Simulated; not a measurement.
## Run report: VClO, geometry relaxation (part 1 of 3)

The run: geometry relaxation of VClO (Pmmn, 6 atoms in the cell). Method and program: DFT r2SCAN, scalar-relativistic, plane waves, PAW, spin-polarised.

The structure derives from an entry of the Crystallography Open Database. It belongs to a series of runs on one base structure; here: volume 17.896 Å³/atom. Figures and captions count atoms from 1; the log counts them from 0 in places.

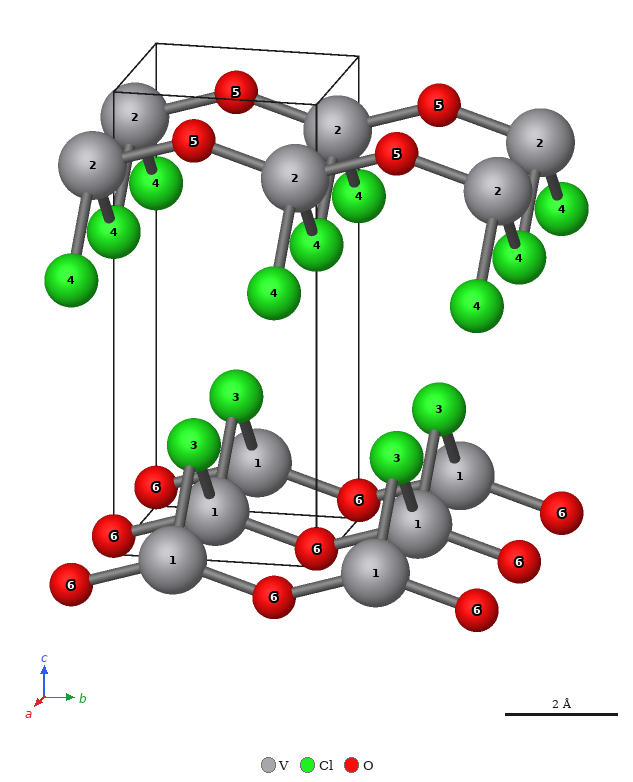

The starting structure (ball-and-stick view of the cell of the calculation, repeated 2 × 2 × 1, seen slightly off an axis; atoms are numbered from 1 in the order of the input). An atom can appear more than once, as a periodic image. Near neighbours in the periodic cell (some may lie outside the picture): V has 2 Cl at 2.37 Å and 4 O at 1.96 to 2.09 Å; Cl has 2 V at 2.37 Å; O has 4 V at 1.96 to 2.09 Å.

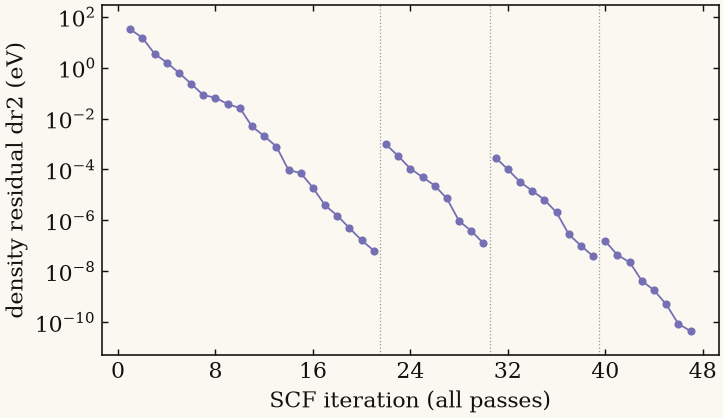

Convergence of the self-consistent field: density residual dr2 against the SCF iteration. The dotted lines part the SCF passes of the relaxation: geometry steps, rejected trials and re-solves on a re-selected basis. The passes take 21, 9, 9 and 8 iterations.

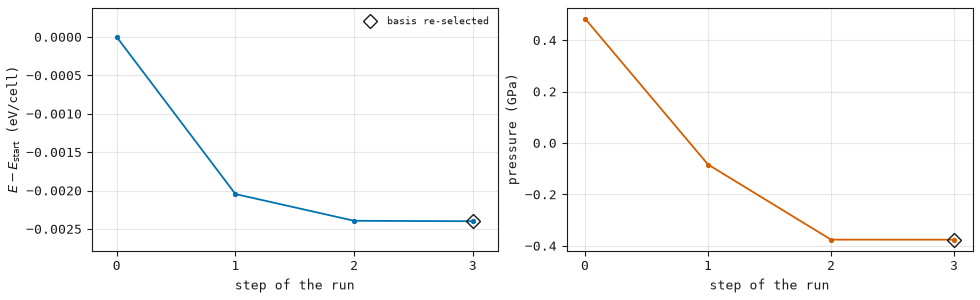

Progress of the relaxation, step by step (the first geometry is step 0 here and step 1 in the log).

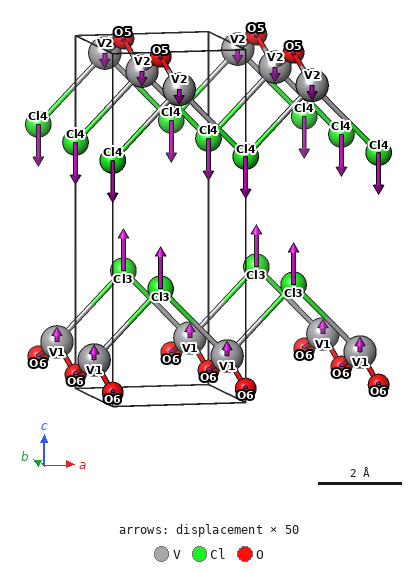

The starting structure with the displacements (without the part carried along by the change of the cell) as pink arrows, magnified 50 times (ball-and-stick view of the cell of the calculation, repeated 2 × 2 × 1, seen slightly off an axis). Over 2 geometry steps the energy falls by 2.4 meV per cell of the calculation. Largest force component: 0.073 eV/Å at the start, 0.0031 eV/Å at the end. Pressure: 0.48 GPa at the start and −0.38 GPa at the end. The largest moves relative to the cell, 0.021 Å, are those of Cl3 and Cl4. By element the largest moves are Cl 0.021 Å, V 0.008 Å, O 0.002 Å. The drawn cell changes at constant volume: a 3.325 → 3.336 Å (+0.3 %), b 3.743 → 3.754 Å (+0.3 %), c 8.627 → 8.576 Å (−0.6 %). Among the contacts that change: V1–Cl3 2.372 → 2.378 Å, V1–O6 1.959 → 1.964 Å, V1–O5 2.086 → 2.091 Å. The space group stays Pmmn (No. 59). A last SCF at the same geometry on a re-selected plane-wave basis shifts the energy by next to nothing (0.0 meV per cell of the calculation). (Atoms are counted from 1 in the order of the input.)

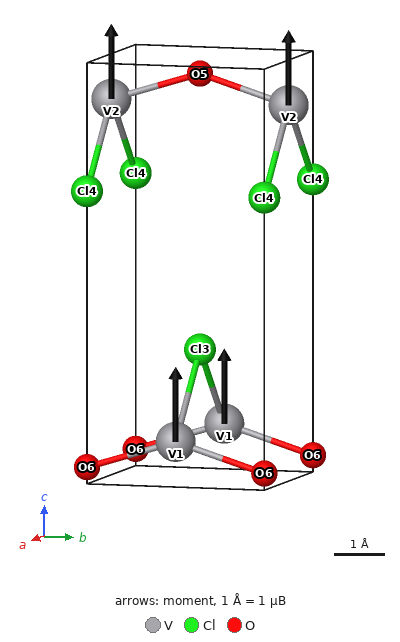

Magnetic moments of the sites as black arrows (ball-and-stick view of the cell of the calculation, seen slightly off an axis; atoms are numbered from 1 in the order of the input); small moments hardly show. The run is collinear, so the axis drawn is arbitrary. Site moments: V1, V2 (1.53 μB). They are counted near the atoms and needn't add up to the moment of the cell.

The input and output of the run follow.

## Input file
```yaml
crystal:
  lattice:
    - [3.3248984913, 0.0, 0.0]
    - [0.0, 3.7433790307, 0.0]
    - [0.0, 0.0, 8.6269939904]
  atoms:
    - { symbol: V, position: [0.0, 0.5, 0.1064602572], spin: 1.68 }
    - { symbol: V, position: [0.5, 0.0, 0.8935397428], spin: 1.68 }
    - { symbol: Cl, position: [0.5, 0.5, 0.3026048944] }
    - { symbol: Cl, position: [0.0, 0.0, 0.6973951056] }
    - { symbol: O, position: [0.5, 0.5, 0.9604569664] }
    - { symbol: O, position: [0.0, 0.0, 0.0395430336] }
basis:
  ecutwfc: 500
  ecutrho_ratio: 4
kpoints:
  mp_grid: { grid: [8, 8, 4] }
hamiltonian:
  xc: r2scan
scf:
  occupations: { method: gaussian, width: 0.05 }
output:
  forces: true
  stress: true
  eigenvalues: true
  populations: true
magnetization:
  spin_polarized: true
relax:
  f_tol: 0.01
  max_steps: 40
  cell: { stress_tol: 0.1, fix: [volume] }
```

Launched with:
```bash
dft run input.yaml --threads 4 --pin off --max-ram 7168MiB --backend cpu --events-out ev --progress --plain --runs-dir out
```

## What the program printed
```
Engine: dft, aarch64-unknown-linux-gnu
Pseudopotentials: kind: paw
Pseudopotential: V, paw, valence charge 13, recommended cutoff 500 eV (meta_gga), V.paw
Pseudopotential: Cl, paw, valence charge 7, recommended cutoff 500 eV (meta_gga), Cl.paw
Pseudopotential: O, paw, valence charge 6, recommended cutoff 500 eV (meta_gga), O.paw
Functional definition: r2SCAN
  parameter k0 = 0.174
  parameter k1 = 0.065
  parameter a1 = 4.9479
  exchange = r2scan_x(k0 = k0, k1 = k1, a1 = a1)
  correlation = r2scan_c
Crystal: 6 atoms, lattice volume = 107.375 Å³
Basis set: ecut = 500 eV, 2691 PW (Γ), exchange–correlation on 100×120×256 points (64 copies of the dense FFT grid, shifted against one another)
Bands: 34, of which v1, the nominal top of the filled ones, is band 26 counted from 1 (25 counted from 0)
Symmetry: 8 space group operations
Space group: Pmmn (ITA 59), of the structure as read, at distance tolerance 4.8e-5 Å
Magnetic group: BNS 59.405 (UNI 503), of the structure as read, at distance tolerance 4.8e-5 Å
k-points: 75 of 256
Non-local potential: V, projectors of the file, l = 0: 3, l = 1: 2, l = 2: 3, l = 3: 1
Non-local potential: Cl, projectors of the file, l = 0: 2, l = 1: 2, l = 2: 2
Non-local potential: O, projectors of the file, l = 0: 2, l = 1: 2, l = 2: 1
PAW form: soft (Blöchl's): semilocal exchange-correlation on the pseudo side does not see the compensation charge
PAW frozen core: V, regenerated for the run's functional (the file was generated under x = pbe(κ = 0.804, μ = 0.2195149727645171), c = pbe(β = 0.06672455060314922))
PAW frozen core: Cl, regenerated for the run's functional (the file was generated under x = pbe(κ = 0.804, μ = 0.2195149727645171), c = pbe(β = 0.06672455060314922))
PAW frozen core: O, regenerated for the run's functional (the file was generated under x = pbe(κ = 0.804, μ = 0.2195149727645171), c = pbe(β = 0.06672455060314922))
PAW one-centre angular grid: V, 590 points (default); XC on 160 Gauss nodes
PAW one-centre angular grid: Cl, 302 points (default); XC on 160 Gauss nodes
PAW one-centre angular grid: O, 302 points (default); XC on 160 Gauss nodes
Initial density: superposition of atomic densities (chi_scale 0.1, normalization cell, long waves kept (reshape's long-wave potential 0.66 eV rms))
Starting moments: Σ|m| = 3.36 μB on 2 of 6 sites
Initial wavefunctions: pseudopotential atomic-orbital guess
Functional: x = r2scan, c = r2scan; τ floored in thin density (d = 2e-4 eV/Å³)
SCF iter   1: F=—  HF=-9147.467410 eV  |F-HF|=—  |Δ(HF+E_count)|=         —  Δρ=7.60e-2 (↑7.60e-2 ↓3.34e-2)  dr2=3.28e1  dr2_τ=2.54e-1  dr2_m=9.59e-1  M=3.995 μB ∫|m|=4.534 μB  β_m=1.00  ethr=3.10e-3  ⟨swp⟩=6.9  Hψ=21564  notcnv=0
Mixer restart at iter 1: flushing history
preconditioner: auto → none  [metal: Δε(μ)=0.020 eV  Ē_g=8.862 eV  σ=0.050 eV  W_gap=0.23  n_scr=26 (ndim 8)  ℏωp=21.3 eV  f_vac=0.154  D(μ)=2.11/eV (n_scr^D=10)  sad-step TF]
SCF iter   2: F=—  HF=-9147.651883 eV  |F-HF|=—  |Δ(HF+E_count)|=   1.84e-1  Δρ=3.01e-2 (↑3.01e-2 ↓2.82e-2)  dr2=1.50e1  dr2_τ=2.63e-2  dr2_m=2.52e-2  M=4.000 μB ∫|m|=4.590 μB  β_m=1.00  ethr=3.10e-3  ⟨swp⟩=2.7  Hψ=11413  notcnv=0  defer=315  κ⁻¹=1.0e0(r=1)
preconditioner: auto → Kerker (q_TF=auto, 2.418 Å⁻¹)  [metal: Δε(μ)=0.024 eV  Ē_g=9.486 eV  σ=0.050 eV  W_gap=0.26  n_scr=26 (ndim 8)  ℏωp=21.5 eV  f_vac=0.143  D(μ)=2.29/eV (n_scr^D=12)]
spin=Collinear: Kerker preconditioning applied to the charge; magnetization (m = ρ↑ − ρ↓) channel mixes plain (no charge-response kernel on spin).
SCF iter   3: F=—  HF=-9146.872386 eV  |F-HF|=—  |Δ(HF+E_count)|=   7.79e-1  Δρ=1.59e-2 (↑1.59e-2 ↓1.48e-2)  dr2=3.56e0  dr2_τ=9.29e-3  dr2_m=3.60e-2  M=4.000 μB ∫|m|=4.356 μB  β_m=1.00  ethr=3.10e-3  ⟨swp⟩=3.6  Hψ=11229  notcnv=0  defer=288  κ⁻¹=6.3e-2(r=2)
SCF iter   4: F=—  HF=-9146.459941 eV  |F-HF|=—  |Δ(HF+E_count)|=   4.12e-1  Δρ=1.27e-2 (↑1.24e-2 ↓1.27e-2)  dr2=1.60e0  dr2_τ=7.58e-3  dr2_m=4.14e-3  M=4.000 μB ∫|m|=4.190 μB  β_m=1.00  ethr=3.10e-3  ⟨swp⟩=2.2  Hψ=7303  notcnv=0  defer=305  κ⁻¹=1.0e-2(r=3)
SCF iter   5: F=—  HF=-9146.310542 eV  |F-HF|=—  |Δ(HF+E_count)|=   1.49e-1  Δρ=8.78e-3 (↑7.70e-3 ↓8.78e-3)  dr2=6.29e-1  dr2_τ=2.48e-3  dr2_m=4.08e-3  M=4.000 μB ∫|m|=4.159 μB  β_m=1.00  ethr=3.09e-3  ⟨swp⟩=2.5  Hψ=7606  notcnv=0  defer=305  κ⁻¹=2.9e-3(r=4)
SCF iter   6: F=—  HF=-9146.361776 eV  |F-HF|=—  |Δ(HF+E_count)|=   5.12e-2  Δρ=6.37e-3 (↑6.37e-3 ↓6.09e-3)  dr2=2.37e-1  dr2_τ=1.72e-3  dr2_m=6.40e-4  M=4.000 μB ∫|m|=4.124 μB  β_m=1.00  ethr=1.21e-3  ⟨swp⟩=2.8  Hψ=9350  notcnv=0  defer=322  κ⁻¹=1.4e-3(r=5)
SCF iter   7: F=—  HF=-9146.340754 eV  |F-HF|=—  |Δ(HF+E_count)|=         —  Δρ=4.72e-3 (↑3.81e-3 ↓4.72e-3)  dr2=8.38e-2  dr2_τ=8.66e-4  dr2_m=1.19e-3  M=4.000 μB ∫|m|=4.097 μB  β_m=1.00  ethr=4.55e-4  ⟨swp⟩=2.3  Hψ=8095  notcnv=0  defer=333
Mixer restart at iter 7: flushing history
SCF iter   8: F=—  HF=-9146.366802 eV  |F-HF|=—  |Δ(HF+E_count)|=   2.60e-2  Δρ=3.34e-3 (↑3.14e-3 ↓3.34e-3)  dr2=6.70e-2  dr2_τ=4.28e-4  dr2_m=5.21e-5  M=4.000 μB ∫|m|=4.096 μB  β_m=1.00  ethr=1.61e-4  ⟨swp⟩=2.0  Hψ=6303  notcnv=0  defer=333  κ⁻¹=1.0e0(r=1)
SCF iter   9: F=—  HF=-9146.398272 eV  |F-HF|=—  |Δ(HF+E_count)|=   3.15e-2  Δρ=1.25e-3 (↑1.25e-3 ↓1.15e-3)  dr2=3.72e-2  dr2_τ=4.60e-5  dr2_m=1.23e-4  M=4.000 μB ∫|m|=4.098 μB  β_m=1.00  ethr=1.29e-4  ⟨swp⟩=2.9  Hψ=9231  notcnv=0  defer=333  κ⁻¹=2.8e-2(r=2)
SCF iter  10: F=—  HF=-9146.401855 eV  |F-HF|=—  |Δ(HF+E_count)|=   3.58e-3  Δρ=9.09e-4 (↑9.09e-4 ↓8.88e-4)  dr2=2.63e-2  dr2_τ=3.03e-5  dr2_m=6.39e-6  M=4.000 μB ∫|m|=4.099 μB  β_m=1.00  ethr=7.15e-5  ⟨swp⟩=2.0  Hψ=6087  notcnv=0  defer=333  κ⁻¹=1.1e-2(r=3)
SCF iter  11: F=—  HF=-9146.400224 eV  |F-HF|=—  |Δ(HF+E_count)|=   1.63e-3  Δρ=9.64e-4 (↑9.64e-4 ↓6.80e-4)  dr2=4.90e-3  dr2_τ=5.15e-5  dr2_m=3.12e-4  M=4.000 μB ∫|m|=4.101 μB  β_m=1.00  ethr=5.06e-5  ⟨swp⟩=2.0  Hψ=7891  notcnv=0  defer=333  κ⁻¹=4.6e-3(r=4)
SCF iter  12: F=—  HF=-9146.400332 eV  |F-HF|=—  |Δ(HF+E_count)|=   1.09e-4  Δρ=7.08e-4 (↑7.08e-4 ↓6.34e-4)  dr2=2.06e-3  dr2_τ=2.79e-5  dr2_m=1.56e-5  M=4.000 μB ∫|m|=4.098 μB  β_m=1.00  ethr=9.42e-6  ⟨swp⟩=2.1  Hψ=7221  notcnv=0  defer=331  κ⁻¹=2.4e-3(r=5)
SCF iter  13: F=—  HF=-9146.399917 eV  |F-HF|=—  |Δ(HF+E_count)|=   4.15e-4  Δρ=4.49e-4 (↑4.05e-4 ↓4.49e-4)  dr2=7.99e-4  dr2_τ=1.04e-5  dr2_m=2.52e-6  M=4.000 μB ∫|m|=4.096 μB  β_m=1.00  ethr=3.97e-6  ⟨swp⟩=2.4  Hψ=7380  notcnv=0  defer=331  κ⁻¹=1.9e-3(r=6)
SCF iter  14: F=—  HF=-9146.399937 eV  |F-HF|=—  |Δ(HF+E_count)|=   2.02e-5  Δρ=1.79e-4 (↑1.79e-4 ↓1.51e-4)  dr2=9.51e-5  dr2_τ=1.89e-6  dr2_m=3.73e-6  M=4.000 μB ∫|m|=4.096 μB  β_m=1.00  ethr=1.54e-6  ⟨swp⟩=2.1  Hψ=8341  notcnv=0  defer=330  κ⁻¹=5.5e-4(r=7)
SCF iter  15: F=—  HF=-9146.399962 eV  |F-HF|=—  |Δ(HF+E_count)|=   2.53e-5  Δρ=1.40e-4 (↑1.40e-4 ↓1.26e-4)  dr2=7.24e-5  dr2_τ=9.08e-7  dr2_m=6.57e-7  M=4.000 μB ∫|m|=4.097 μB  β_m=1.00  ethr=1.83e-7  ⟨swp⟩=2.8  Hψ=8857  notcnv=0  defer=330  κ⁻¹=8.0e-5(r=8)
SCF iter  16: F=—  HF=-9146.400019 eV  |F-HF|=—  |Δ(HF+E_count)|=   5.68e-5  Δρ=6.99e-5 (↑6.99e-5 ↓6.42e-5)  dr2=1.93e-5  dr2_τ=2.07e-7  dr2_m=6.29e-7  M=4.000 μB ∫|m|=4.097 μB  β_m=1.00  ethr=1.39e-7  ⟨swp⟩=2.0  Hψ=7068  notcnv=0  defer=330  κ⁻¹=5.4e-5(r=8)
SCF iter  17: F=—  HF=-9146.400026 eV  |F-HF|=—  |Δ(HF+E_count)|=   6.81e-6  Δρ=3.61e-5 (↑2.95e-5 ↓3.61e-5)  dr2=3.88e-6  dr2_τ=6.17e-8  dr2_m=9.62e-8  M=4.000 μB ∫|m|=4.097 μB  β_m=1.00  ethr=3.71e-8  ⟨swp⟩=2.4  Hψ=8096  notcnv=0  defer=330  κ⁻¹=2.5e-5(r=8)
SCF iter  18: F=—  HF=-9146.400027 eV  |F-HF|=—  |Δ(HF+E_count)|=   5.57e-7  Δρ=2.05e-5 (↑2.05e-5 ↓2.05e-5)  dr2=1.54e-6  dr2_τ=2.51e-8  dr2_m=1.28e-8  M=4.000 μB ∫|m|=4.097 μB  β_m=1.00  ethr=7.46e-9  ⟨swp⟩=2.4  Hψ=7266  notcnv=0  defer=326  κ⁻¹=2.1e-5(r=8)
SCF iter  19: F=—  HF=-9146.400028 eV  |F-HF|=—  |Δ(HF+E_count)|=   1.52e-6  Δρ=1.24e-5 (↑1.24e-5 ↓9.31e-6)  dr2=4.98e-7  dr2_τ=5.28e-9  dr2_m=9.55e-9  M=4.000 μB ∫|m|=4.097 μB  β_m=1.00  ethr=2.96e-9  ⟨swp⟩=2.9  Hψ=9168  notcnv=0  defer=326  κ⁻¹=3.9e-5(r=8)
SCF iter  20: F=—  HF=-9146.400029 eV  |F-HF|=—  |Δ(HF+E_count)|=   4.88e-7  Δρ=7.12e-6 (↑7.12e-6 ↓6.83e-6)  dr2=1.65e-7  dr2_τ=1.97e-9  dr2_m=9.50e-10  M=4.000 μB ∫|m|=4.097 μB  β_m=1.00  ethr=9.57e-10  ⟨swp⟩=2.1  Hψ=7489  notcnv=0  defer=326  κ⁻¹=9.1e-6(r=8)
SCF iter  21: F=-9146.400029 eV  HF=-9146.400029 eV  |F-HF|=3.79e-8  |Δ(HF+E_count)|=   7.60e-8  Δρ=4.63e-6 (↑4.63e-6 ↓3.95e-6)  dr2=6.48e-8  dr2_τ=1.14e-9  dr2_m=1.02e-9  M=4.000 μB ∫|m|=4.097 μB  ethr=1.92e-10  ⟨swp⟩=8.7  Hψ=23550  notcnv=0
SCF 1 converged in 21 iterations: F = -9146.400029 eV  dr2 = 6.48e-8
  greatest PAW one-centre occupation: 1.003 electrons in one spin orbital (limit 2), on the V atom at site 1 (counted from 0), in its partial waves of l = 1
relax step   1: F+E_penalty+E_count = -9146.40002870 eV  Δ(F+E_penalty+E_count) = +0.000e0 eV  max|allowed force component| = 7.286e-2 eV/Å  Δτ_max = 0.0000 Å  P = +0.484 GPa  Ω = 107.375 Å³  fix = [volume]  reactions: volume +0.484 GPa  (21 SCF iters, dr2 threshold 1.00e-7 eV, accepted)
Initial density: handed on by an earlier stage of this run
Starting moments: Σ|m| = 3.36 μB on 2 of 6 sites; this step starts from the density that it was given
Initial wavefunctions: those handed on with the density
iter 1 solved again at ethr=2.05e-6 eV; its pass at ethr=3.10e-3 eV (dr2=1.06e-3 eV) is discarded
```

Cost: the r2SCAN fixed-volume relaxation behind this (6 atoms in its input) took 1.9 min on 4 threads of Arm Neoverse V1, with a peak memory of 1 GiB. The host was shared with other jobs. The program was a development build.
